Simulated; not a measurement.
# Ba_i in BaF₂: formation energy and charge states

A Ba interstitial, placed in a void with 8 neighbours (Ba_i) in BaF₂ (Fm3̄m), in a supercell of 54 atoms. The energies are PBEsol results of an electronic-structure code. Formation energies are given under F-rich conditions. Each straight piece belongs to one charge state, whose charge is the slope; dots mark the transition levels.

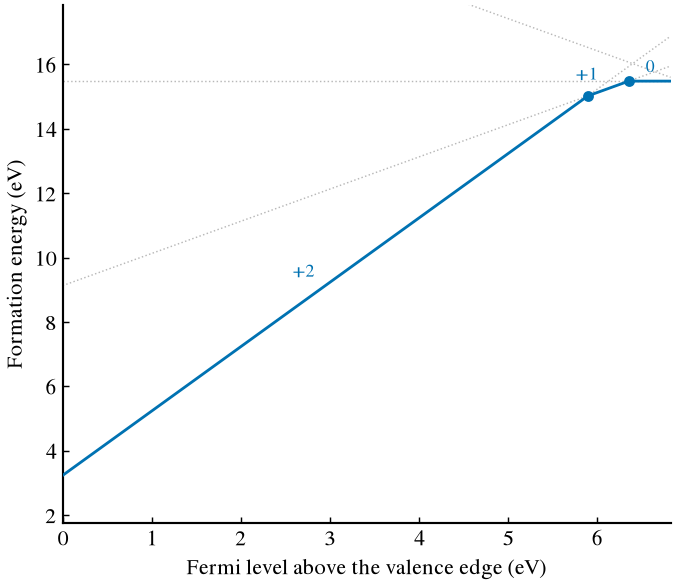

## Questions

1. Which charge state is the lowest with the Fermi level 2.7 eV above the valence edge, and what does the defect cost there?
2. Where is the level ε(+1/0)?
3. Does it act as a donor or an acceptor when the Fermi level is in the middle of the gap?

## Answers

1. +2, at 8.63 eV.
2. 6.36 eV above the valence edge, which is 0.47 eV below the conduction edge.
3. As a donor: it is positively charged.

Charge states from +2 to −1 were run. Only this site was run; in some charge states another one may be lower. Charged states carry corrections for the periodic images and the potential's zero, of up to 1.63 eV. PBEsol gives a gap of 6.82 eV, probably less than the measured one, and it can misplace deep levels by an eV or more. Each limit is set by that element alone; where another compound of these elements is stable, the true range is narrower.

Unless a measurement is named, the values are calculated.

Measured cost of this study's runs, whether or not they are used above, all on 4 threads of Arm Neoverse V2, shared host:

| run | level | formula | atoms | charge | k-mesh | cutoff | runs | wall time |
| --- | --- | --- | --- | --- | --- | --- | --- | --- |
| relaxation of atoms | PBEsol, spin-polarised | Ba19F36 | 55 | -1 | 1×1×1 | 420 eV | 1 | 11 min |
| relaxation of atoms | PBEsol | Ba19F36 | 55 | 0 | 1×1×1 | 420 eV | 1 | 2.1 min |
| relaxation of atoms | PBEsol, spin-polarised | Ba19F36 | 55 | +1 | 1×1×1 | 420 eV | 1 | 4.2 min |
| relaxation of atoms | PBEsol | Ba19F36 | 55 | +2 | 1×1×1 | 420 eV | 1 | 55 s |
| relaxation of atoms | PBEsol, spin-polarised | Ba19F36 | 55 | 0 | 1×1×1 | 420 eV | 1 | 3.6 min |
| relaxation of atoms and bands | PBEsol | BaF2 | 3 | 0 | 2×3×3 | 420 eV | 1 | 2.8 s |
| SCF and fields at the nuclei, from a saved state | PBEsol, spin-polarised | Ba19F36 | 55 | -1 | 2×2×2 | 420 eV | 1 | 3.8 min |
| SCF, from a saved state | PBEsol | Ba19F36 | 55 | 0 | 2×2×2 | 420 eV | 4 | 77 s to 2.6 min each |
| SCF and fields at the nuclei, from a saved state | PBEsol, spin-polarised | Ba19F36 | 55 | +1 | 2×2×2 | 420 eV | 1 | 2.9 min |
| SCF, from a saved state | PBEsol | Ba19F36 | 55 | +2 | 2×2×2 | 420 eV | 1 | 70 s |
| SCF and fields at the nuclei, from a saved state | PBEsol, spin-polarised | Ba19F36 | 55 | 0 | 2×2×2 | 420 eV | 1 | 3.4 min |
| SCF and bands | PBEsol | BaF2 | 3 | 0 | 4×6×6 | 420 eV | 1 | 3 s |
| place-levels (post-processing) | PBEsol | Ba19F36 | 55 | 0 | – | – | 1 | 0.44 s |

Each time is that of one step. Some steps read the files of earlier runs, which need not all be listed here.
